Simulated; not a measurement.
# Sn on the Al site in AlAs: how the atoms around it move

Sn on the Al site in AlAs, a crystal with space group F4̄3m: charge state −1, in a supercell of 54 atoms. The atoms were relaxed with r²SCAN.

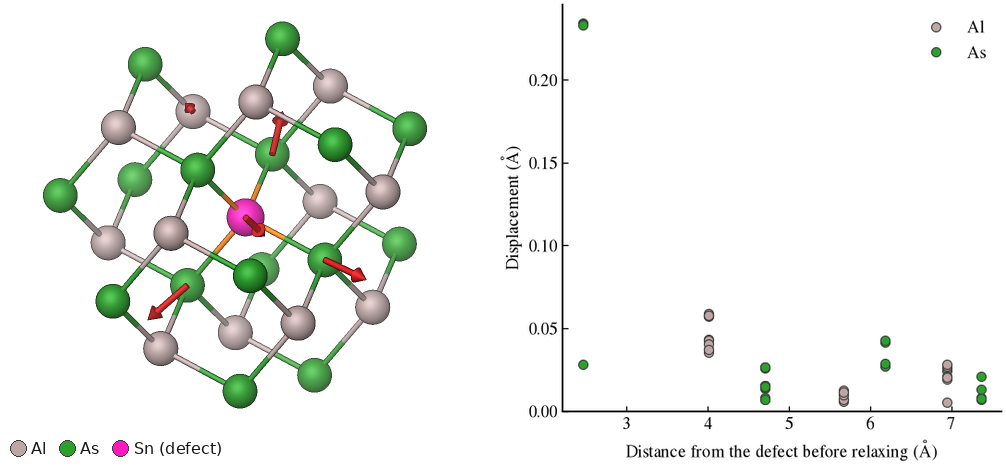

Left: the surroundings of the defect before relaxing, with arrows 6 times as long as the displacements. Right: how far each other atom moves.

The nearest neighbours of the Sn atom are four As. Their distance from it grows from 2.46 to 2.64 Å on average. Sn itself leaves the site's centre by 0.17 Å. The largest displacement of another atom is 0.23 Å; beyond 6.0 Å, half the shortest distance between a defect and its periodic image, no atom moves by more than 0.05 Å.

The run (relaxation of atoms, r2SCAN, Al26SnAs27, 54 atoms, charge -1, k-mesh 2×2×2, cutoff 500 eV) took 4.8 min on 4 threads of Intel Xeon 6975P-C (Granite Rapids), shared host.
